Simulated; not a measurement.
# Which axis? Three views of Cs₂MoO₄

Cs₂MoO₄ (space group Pnma, No. 62); a = 8.464 Å, b = 6.486 Å and c = 11.552 Å. This is the relaxed structure, by PBEsol.

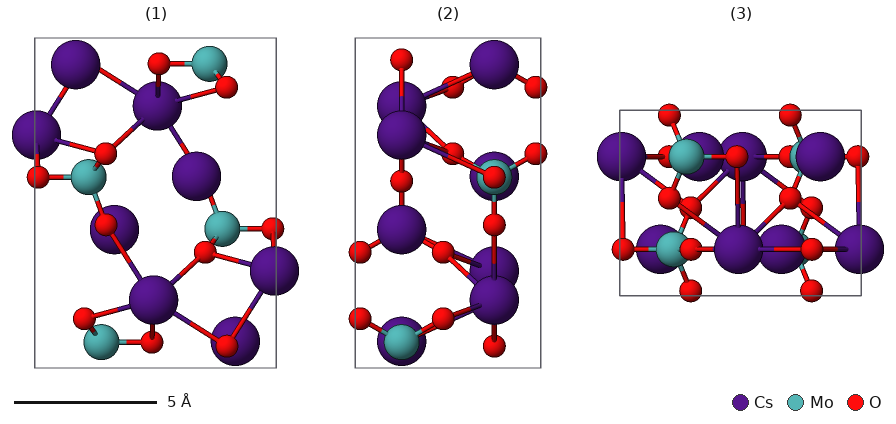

## Questions

1. Panel (1) looks down which axis?
2. Panel (2) looks down which axis?
3. Panel (3) looks down which axis?

## Answers

1. Down b: its outline is spanned by a and c (8.46 by 11.55 Å), which the scale bar confirms.
2. Down a: its outline is spanned by b and c (6.49 by 11.55 Å), which the scale bar confirms.
3. Down c: its outline is spanned by a and b (8.46 by 6.49 Å), which the scale bar confirms.

The structure is taken as given: this run doesn't tell whether it is the form that the compound takes at room conditions.

The run (cell relaxation, PBEsol, Cs2MoO4, 28 atoms, k-mesh 3×4×3, cutoff 420 eV) took 1.7 min on 4 threads of Intel Xeon Platinum 8488C (Sapphire Rapids), shared host.
